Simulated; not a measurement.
**Single-point calculation, with input and output: EuAl2Ga2**

- system: EuAl2Ga2 (I4/mmm, 5 atoms in the cell)
- method: DFT PBEsol, scalar-relativistic, plane waves, PAW, spin-polarised

The structure derives from a Materials Project entry. Figures and captions count atoms from 1; the log counts them from 0 in places.

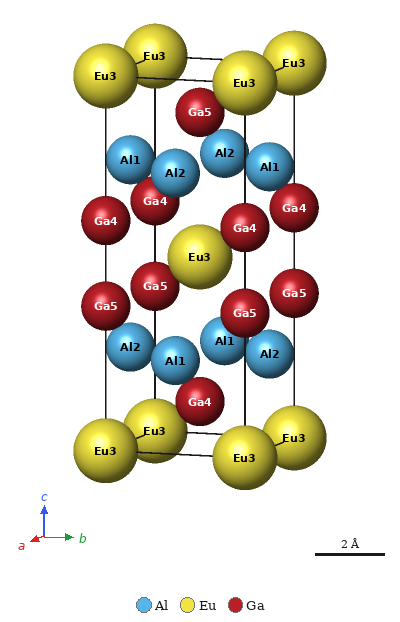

**Figure 1.** The structure (spheres-only view of the cell 2 times as large as that of the calculation, set on its symmetry axes, seen slightly off an axis; atoms are numbered from 1 in the order of the input). An atom can appear more than once, as a periodic image.

Input file
```yaml
crystal:
  lattice:
    - [-2.14324894, 2.14324894, 5.49881354]
    - [2.14324894, -2.14324894, 5.49881354]
    - [2.14324894, 2.14324894, -5.49881354]
  atoms:
    - { symbol: Al, position: [0.75, 0.25, 0.5] }
    - { symbol: Al, position: [0.25, 0.75, 0.5] }
    - { symbol: Eu, position: [0.0, 0.0, 0.0], spin: 7.0 }
    - { symbol: Ga, position: [0.61412168, 0.61412168, 0.0] }
    - { symbol: Ga, position: [0.38587832, 0.38587832, 0.0] }
basis:
  ecutwfc: 420
kpoints:
  mp_grid: { grid: [6, 6, 6] }
hamiltonian:
  xc: pbesol
scf:
  occupations: { method: gaussian, width: 0.1 }
  lower_state_search: "off"
output:
  forces: true
  stress: true
  eigenvalues: true
  populations: true
  hubbard: { sites: [{ species: Eu, l: f }] }
magnetization:
  spin_polarized: true
```

Run on 8 threads of Arm Neoverse V1, 24 GiB of memory available, shared host.

Run as:
```bash
dft run input.yaml --threads 8 --pin off --max-ram 14336MiB --backend cpu --events-out ev --progress --plain --runs-dir out
```

Output
```
basis.fft_grid_basis auto: the FFT boxes are laid along the combinations [[1, 0, 1], [0, 1, 1], [0, 0, 1]] of the cell's own vectors, 4.286, 4.286 and 6.279 Å long. The dense box has 30×30×45 points. Along the cell's own vectors, as sized, it would have 45×45×45, 2.25 times as many. Of the 16 symmetry operations that the crystal satisfies within crystal.symmetry.tolerance (time reversal apart; of a slab, those that keep its plane) the dense box along the cell's own vectors carries 16, and the one as laid loses 12 of those. basis.fft_grid_basis: typed keeps the cell's own vectors: state it where this run's energies or levels are differenced outside the engine with another run's, or held beside a run that keeps those vectors.
Eu: projections on atomic orbitals take those of the free atom [Kr 4d10] 4f7 5s2 5p6 5d0 6s2, of charge +0.00 (hamiltonian.pseudopotentials.projection_atoms); the dataset's partial waves leave at most 1.0e-3 of an orbital's norm unspanned inside its sphere
Engine: dft, aarch64-unknown-linux-gnu
Pseudopotentials: kind: paw
Pseudopotential: Al, paw, valence charge 3, recommended cutoff 420 eV (normal), Al.paw
Pseudopotential: Eu, paw, valence charge 17, recommended cutoff 420 eV (normal), Eu.paw
Pseudopotential: Ga, paw, valence charge 13, recommended cutoff 420 eV (normal), Ga.paw
Functional definition: PBEsol
  exchange = pbesol_x
  correlation = pbesol_c
Crystal: 5 atoms, lattice volume = 101.036 Å³
Basis set: ecut = 420 eV, 2003 PW (Γ), FFT grids on a1+a3, a2+a3, a3, exchange–correlation on 60×60×90 points (8 copies of the dense FFT grid, shifted against one another)
Bands: 34, of which v1, the nominal top of the filled ones, is band 25 counted from 1 (24 counted from 0)
Symmetry: 16 space group operations
Space group: I4/mmm (ITA 139), of the structure as read, at distance tolerance 4.7e-5 Å
Magnetic group: BNS 139.531 (UNI 1191), of the structure as read, at distance tolerance 4.7e-5 Å
k-points: 30 of 216
Non-local potential: Al, projectors of the file, l = 0: 2, l = 1: 2, l = 2: 1
Non-local potential: Eu, projectors of the file, l = 0: 3, l = 1: 2, l = 2: 2, l = 3: 3
Non-local potential: Ga, projectors of the file, l = 0: 2, l = 1: 2, l = 2: 3, l = 3: 1
PAW form: soft (Blöchl's): semilocal exchange-correlation on the pseudo side does not see the compensation charge
PAW frozen core: Al, regenerated for the run's functional, and the local potential with it (the file was generated under x = pbe(κ = 0.804, μ = 0.2195149727645171), c = pbe(β = 0.06672455060314922))
PAW frozen core: Eu, regenerated for the run's functional, and the local potential with it (the file was generated under x = pbe(κ = 0.804, μ = 0.2195149727645171), c = pbe(β = 0.06672455060314922))
PAW frozen core: Ga, regenerated for the run's functional, and the local potential with it (the file was generated under x = pbe(κ = 0.804, μ = 0.2195149727645171), c = pbe(β = 0.06672455060314922))
PAW one-centre angular grid: Al, 110 points (default); XC on 64 Gauss nodes
PAW one-centre angular grid: Eu, 590 points (default); XC on 64 Gauss nodes
PAW one-centre angular grid: Ga, 590 points (default); XC on 64 Gauss nodes
Initial density: superposition of atomic densities (chi_scale 0.1, normalization cell)
Starting moments: Σ|m| = 7 μB on 1 of 5 sites
Initial wavefunctions: pseudopotential atomic-orbital guess
Functional: x = pbesol(κ = 0.804, μ = 0.12345679012345678), c = pbesol(β = 0.046)
SCF iter   1: F=—  HF=-17200.332523 eV  |F-HF|=—  |Δ(HF+E_count)|=         —  Δρ=1.98e-1 (↑1.98e-1 ↓1.53e-1)  dr2=2.80e0  dr2_m=2.83e1  M=7.285 μB ∫|m|=7.498 μB  β_m=1.00  ethr=3.10e-3  ⟨swp⟩=6.3  Hψ=9365  notcnv=0
preconditioner: auto → Kerker (q_TF=auto, 2.418 Å⁻¹)  [metal: Δε(μ)=0.044 eV  Ē_g=11.956 eV  σ=0.100 eV  W_gap=0.24  n_scr=32 (ndim 8)  ℏωp=25.3 eV  f_vac=0.000  D(μ)=1.67/eV (n_scr^D=10)]
spin=Collinear: Kerker preconditioning applied to the charge; magnetization (m = ρ↑ − ρ↓) channel mixes plain (no charge-response kernel on spin).
SCF iter   2: F=—  HF=-17193.491780 eV  |F-HF|=—  |Δ(HF+E_count)|=    6.84e0  Δρ=1.83e-2 (↑1.82e-2 ↓1.83e-2)  dr2=3.61e-1  dr2_m=2.06e-1  M=6.964 μB ∫|m|=7.180 μB  β_m=1.00  ethr=3.10e-3  ⟨swp⟩=3.2  Hψ=5558  notcnv=0  defer=90
SCF iter   3: F=—  HF=-17196.726091 eV  |F-HF|=—  |Δ(HF+E_count)|=    3.23e0  Δρ=1.51e-2 (↑1.51e-2 ↓7.90e-3)  dr2=4.08e-1  dr2_m=2.96e-2  M=6.993 μB ∫|m|=7.192 μB  β_m=1.00  ethr=7.37e-4  ⟨swp⟩=2.3  Hψ=3593  notcnv=0  defer=94
SCF iter   4: F=—  HF=-17199.336776 eV  |F-HF|=—  |Δ(HF+E_count)|=    2.61e0  Δρ=7.36e-2 (↑7.36e-2 ↓4.09e-3)  dr2=5.39e0  dr2_m=1.31e0  M=6.365 μB ∫|m|=6.503 μB  β_m=0.30  ethr=7.37e-4  ⟨swp⟩=3.6  Hψ=5147  notcnv=0  defer=140
SCF iter   5: F=—  HF=-17200.908504 eV  |F-HF|=—  |Δ(HF+E_count)|=    1.57e0  Δρ=9.10e-3 (↑9.10e-3 ↓4.77e-3)  dr2=3.21e-2  dr2_m=4.00e-2  M=6.924 μB ∫|m|=7.103 μB  β_m=1.00  ethr=7.37e-4  ⟨swp⟩=3.1  Hψ=4219  notcnv=0  defer=103
SCF iter   6: F=—  HF=-17201.502488 eV  |F-HF|=—  |Δ(HF+E_count)|=   5.94e-1  Δρ=9.38e-3 (↑9.38e-3 ↓2.02e-3)  dr2=1.14e-1  dr2_m=1.45e-2  M=6.954 μB ∫|m|=7.138 μB  β_m=1.00  ethr=6.56e-5  ⟨swp⟩=2.1  Hψ=3853  notcnv=0  defer=93
SCF iter   7: F=—  HF=-17201.926893 eV  |F-HF|=—  |Δ(HF+E_count)|=   4.24e-1  Δρ=1.57e-3 (↑9.69e-4 ↓1.57e-3)  dr2=2.81e-3  dr2_m=7.97e-4  M=6.901 μB ∫|m|=7.079 μB  β_m=0.30  ethr=6.56e-5  ⟨swp⟩=2.7  Hψ=4051  notcnv=0  defer=93
Mixer restart at iter 7: flushing history
spin-set hold released at iteration 7 (site moments contracting): the magnetisation degrees of freedom join the quasi-Newton model from the next iteration; the mixer history was flushed
SCF iter   8: F=—  HF=-17202.083016 eV  |F-HF|=—  |Δ(HF+E_count)|=   1.56e-1  Δρ=1.57e-3 (↑9.99e-4 ↓1.57e-3)  dr2=4.65e-4  dr2_m=1.45e-3  M=6.896 μB ∫|m|=7.073 μB  β_m=0.61  ethr=5.73e-6  ⟨swp⟩=2.2  Hψ=3612  notcnv=0  defer=93
SCF iter   9: F=—  HF=-17202.235835 eV  |F-HF|=—  |Δ(HF+E_count)|=   1.53e-1  Δρ=3.52e-3 (↑3.52e-3 ↓7.18e-4)  dr2=1.67e-2  dr2_m=2.09e-3  M=6.919 μB ∫|m|=7.099 μB  β_m=0.47  ethr=9.48e-7  ⟨swp⟩=3.0  Hψ=4781  notcnv=0  defer=93
SCF iter  10: F=—  HF=-17202.234718 eV  |F-HF|=—  |Δ(HF+E_count)|=   1.12e-3  Δρ=2.51e-3 (↑2.51e-3 ↓6.19e-4)  dr2=3.71e-3  dr2_m=2.22e-3  M=6.887 μB ∫|m|=7.061 μB  β_m=0.60  ethr=9.48e-7  ⟨swp⟩=2.4  Hψ=3914  notcnv=0  defer=101
SCF iter  11: F=—  HF=-17202.234827 eV  |F-HF|=—  |Δ(HF+E_count)|=   1.08e-4  Δρ=1.76e-3 (↑1.76e-3 ↓2.59e-4)  dr2=2.37e-3  dr2_m=9.24e-4  M=6.889 μB ∫|m|=7.064 μB  β_m=0.80  ethr=9.48e-7  ⟨swp⟩=2.1  Hψ=2891  notcnv=0  defer=101
SCF iter  12: F=—  HF=-17202.234683 eV  |F-HF|=—  |Δ(HF+E_count)|=   1.43e-4  Δρ=2.90e-4 (↑2.90e-4 ↓6.83e-5)  dr2=7.65e-5  dr2_m=2.20e-5  M=6.896 μB ∫|m|=7.073 μB  β_m=0.58  ethr=9.48e-7  ⟨swp⟩=2.4  Hψ=3242  notcnv=0  defer=101
SCF iter  13: F=—  HF=-17202.234670 eV  |F-HF|=—  |Δ(HF+E_count)|=   1.33e-5  Δρ=3.34e-5 (↑3.34e-5 ↓1.59e-5)  dr2=6.31e-7  dr2_m=4.45e-7  M=6.898 μB ∫|m|=7.075 μB  β_m=0.79  ethr=1.56e-7  ⟨swp⟩=2.0  Hψ=3011  notcnv=0  defer=101
SCF iter  14: F=—  HF=-17202.234671 eV  |F-HF|=—  |Δ(HF+E_count)|=   6.07e-7  Δρ=2.95e-5 (↑2.95e-5 ↓7.42e-6)  dr2=9.15e-7  dr2_m=1.92e-7  M=6.898 μB ∫|m|=7.076 μB  β_m=0.90  ethr=1.29e-9  ⟨swp⟩=2.0  Hψ=3391  notcnv=0  defer=101
SCF iter  15: F=-17202.234671 eV  HF=-17202.234671 eV  |F-HF|=1.16e-9  |Δ(HF+E_count)|=   2.00e-8  Δρ=2.02e-6 (↑2.02e-6 ↓1.65e-6)  dr2=4.89e-9  dr2_m=1.73e-9  M=6.898 μB ∫|m|=7.076 μB  ethr=2.04e-10  ⟨swp⟩=10.5  Hψ=9983  notcnv=0
SCF 1 converged in 15 iterations: F = -17202.234671 eV  dr2 = 4.89e-9
  greatest PAW one-centre occupation: 1.000 electrons in one spin orbital (limit 2), on the Eu atom at site 2 (counted from 0), in its partial waves of l = 0
```

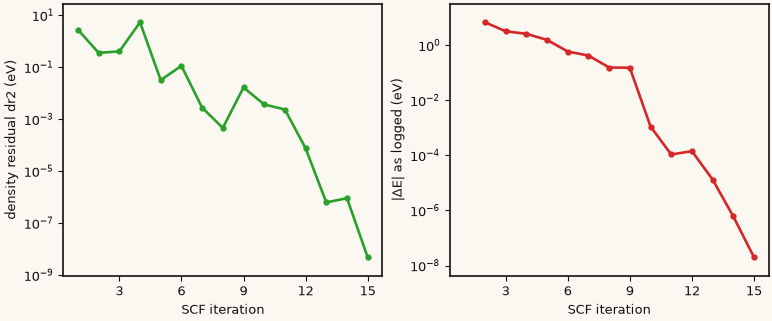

**Figure 2.** Convergence of the self-consistent field: density residual dr2 and size of the energy change against the SCF iteration. The residual falls unevenly and jumps up by a factor of two or more 3 times on the way down.

```
SCF converged after 15 iterations
Magnetization: 6.8981 μB (27.9491 up, 21.0509 down)
Absolute magnetization: 7.0765 μB (∫|ρ↑−ρ↓|, with the PAW one-centre terms)
Spin contamination: 0.0791 ħ² per cell (⟨S²⟩ above its minimum at these occupations)
Per-site moments (μB) at R_I (Å): [(-0.01563649600125305, 1.077767488170361), (-0.015636496001252963, 1.077767488170361), (6.752674743466069, 1.3532406192159512), (-0.008903866183382117, 1.0354308346660532), (-0.008903866183382278, 1.0354308346660532)]
Free energy (F): -17202.234671 eV
Harris-Foulkes:  -17202.234671 eV  (|F-HF|=1.16e-9)
Internal energy: -17202.225923 eV  (E = F + TS)
E sigma→0 (E₀):  -17202.230297 eV
Entropy (-TS):   -0.008748 eV (-1.750 meV/atom)
Fermi energy:    10.115151 eV
--- Per-component energies (eV) ---
  E_band       = -59.168532
  E_kinetic    = 632.826521
  E_local      = -6241.967037  (includes V_loc(G=0)·N_el)
  E_nonlocal   = 1336.419207
  E_hartree    = 2816.713688
  E_xc         = -395.162470
  E_vxc        = -381.206488  (∫ρ·V_xc dr)
  E_paw        = -11086.411488  (= ΣΔE_a)
  E_vpaw       = -1038.669528  (= ΣTr[D̂ρ^β])
  E_aug_tail   = -0.000210  (compensation charges beyond the density's cutoff)
  E_ewald      = -4266.995200
  E_core_change = 2.351065  (= ΣΔE_core)
  E_smearing   = -0.008748  (= −TS)
  E_closure    = -0.000000  (closes the sum)
  Σ components = -17202.234671   (vs F -17202.234671, Δ=0.00e0)
--- Forces (eV/Å), atoms counted from 1 ---
  atom   1  Al     0.00000000     0.00000000     0.00000000
  atom   2  Al    -0.00000000    -0.00000000    -0.00000000
  atom   3  Eu     0.00000000    -0.00000000    -0.00000000
  atom   4  Ga    -0.00000000     0.00000000    -0.10486827
  atom   5  Ga     0.00000000     0.00000000     0.10486827
  max |Σ_I F_I| component: 1.04e-17 eV/Å
--- Stress (GPa, compression-positive) ---
       -2.384286       0.000000      -0.000000
        0.000000      -2.384286      -0.000000
       -0.000000       0.000000      -2.271296
  P = ⅓ Tr σ = -2.3466 GPa (-23.466 kbar)
--- Band table (eV; the first three rows and the last of 60) ---
  k-point 0 ↑: bands = ["-31.2330", "-10.0354", "-9.9495", "-9.9495", "-4.9526", "-4.8378", "-4.8378", "-4.7710", "-4.7502", "-4.7442", "-4.7093", "-4.6925", "-4.6925", "-4.5977", "-0.2652", "4.3051", "4.9488", "7.7117", "7.7117", "9.0253", "9.4438", "9.4438", "9.5546", "9.6705", "9.6705", "9.6869", "9.6909", "10.0946", "10.6130", "10.7120", "10.7120", "12.9939", "12.9966", "14.2467"]
  k-point 1 ↑: bands = ["-31.2313", "-10.0276", "-9.9807", "-9.9746", "-4.9519", "-4.8503", "-4.8378", "-4.7630", "-4.7436", "-4.7398", "-4.7134", "-4.6949", "-4.6877", "-4.5960", "0.1977", "4.1389", "5.2263", "6.2027", "7.5332", "8.4352", "8.5021", "9.6251", "9.6287", "9.6654", "9.6730", "9.6754", "9.7058", "9.7972", "11.5866", "11.7699", "12.1845", "12.4477", "13.3582", "13.9869"]
  k-point 2 ↑: bands = ["-31.2282", "-10.0309", "-10.0243", "-10.0147", "-4.9505", "-4.8644", "-4.8377", "-4.7487", "-4.7422", "-4.7287", "-4.7152", "-4.7008", "-4.6794", "-4.5906", "1.3881", "3.8928", "4.9133", "4.9344", "7.4357", "7.5149", "7.7820", "9.5660", "9.6224", "9.6546", "9.6672", "9.6872", "9.6963", "9.7189", "10.7317", "11.6555", "12.1680", "13.4277", "13.9530", "14.2120"]
  k-point 29 ↓: bands = ["-28.2128", "-7.8270", "-7.6968", "-7.6968", "-4.9616", "-4.8537", "-4.8537", "-4.7821", "-4.7416", "-4.7377", "-4.7161", "-4.6780", "-4.6780", "-4.5901", "0.6226", "1.7722", "7.7961", "7.7961", "8.5117", "9.1441", "9.6676", "10.9121", "10.9121", "11.1120", "12.5409", "13.0368", "13.5322", "13.5322", "14.0818", "14.1198", "14.4104", "14.4104", "14.5024", "14.6472"]
--- Löwdin populations: 5 sites ---
  site symbol       q [e]    m [muB]
     0     Al      2.6922    -0.0238
     1     Al      2.6922    -0.0238
     2     Eu     16.8359     6.9805
     3     Ga     13.3410    -0.0203
     4     Ga     13.3410    -0.0203
  spilling = 0.001996 (of n_electrons = 49.000000)
--- Occupation matrices: 1 shell (Löwdin-built; ε = 2.00e-2, provisional) ---
  Eu2 f_4F: site group D4h (4/mmm)
  Eu2 f_4F up     Tr n = 6.7931  λ = 0.932 0.972 0.972 0.977 0.978 0.981 0.981  [xyz 1.00 B1u(1.00) | 6× z3 0.17 Eu(0.67)]
  Eu2 f_4F dn     Tr n = 0.0308  λ = 0.002 0.002 0.004 0.005 0.005 0.006 0.007  [7× z3 0.14 Eu(0.57)]
  Tr n, λ and their labels are of the run-group-symmetrised matrices; stabiliser: 16 of 32 elements of G0×{1,Θ} (closed), max defect 4.1e-15 at τ = 4.2e-3
```

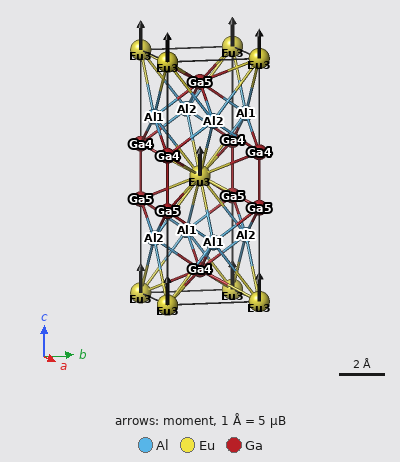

**Figure 3.** Magnetic moments of the sites as black arrows (ball-and-stick view of the cell 2 times as large as that of the calculation, set on its symmetry axes, seen slightly off an axis; atoms are numbered from 1 in the order of the input); small moments hardly show. The run is collinear, so the axis drawn is arbitrary. Site moments: Eu3 (6.75 μB). They are counted near the atoms and needn't add up to the moment of the cell.

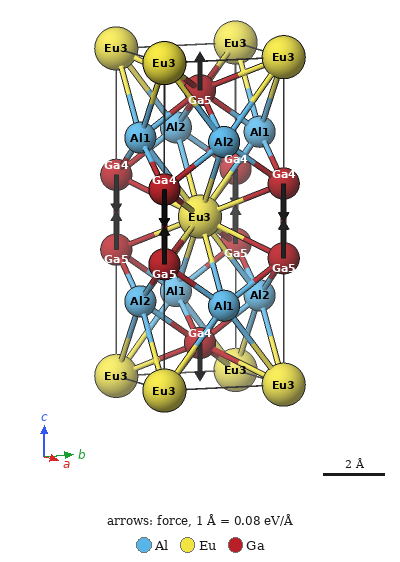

**Figure 4.** Forces on the atoms as black arrows (ball-and-stick view of the cell 2 times as large as that of the calculation, set on its symmetry axes, seen slightly off an axis; atoms are numbered from 1 in the order of the input). The largest act on Ga4, Ga5 (0.10 eV/Å). The geometry is not a stationary point of this energy.

Key numbers

```json
{"quantity": "outcome", "value": "converged"}
{"quantity": "space group (tolerance 0.01 Å)", "value": "I4/mmm (139)"}
{"quantity": "electrons treated", "value": "49"}
{"quantity": "free energy", "value": "−17202.2347 eV"}
{"quantity": "Fermi energy", "value": "10.115 eV"}
{"quantity": "gap on the k-point mesh", "value": "none (metallic)"}
{"quantity": "net moment of the cell", "value": "6.90 μB"}
{"quantity": "integrated absolute moment", "value": "7.08 μB"}
{"quantity": "pressure", "value": "−2.35 GPa"}
{"quantity": "largest force (length of the vector)", "value": "0.105 eV/Å"}
{"quantity": "wall time", "value": "3.6 s (CPU time 25 s)"}
{"quantity": "peak memory", "value": "0.58 GiB"}
```

Remarks

The electronic state found may not be the lowest one.
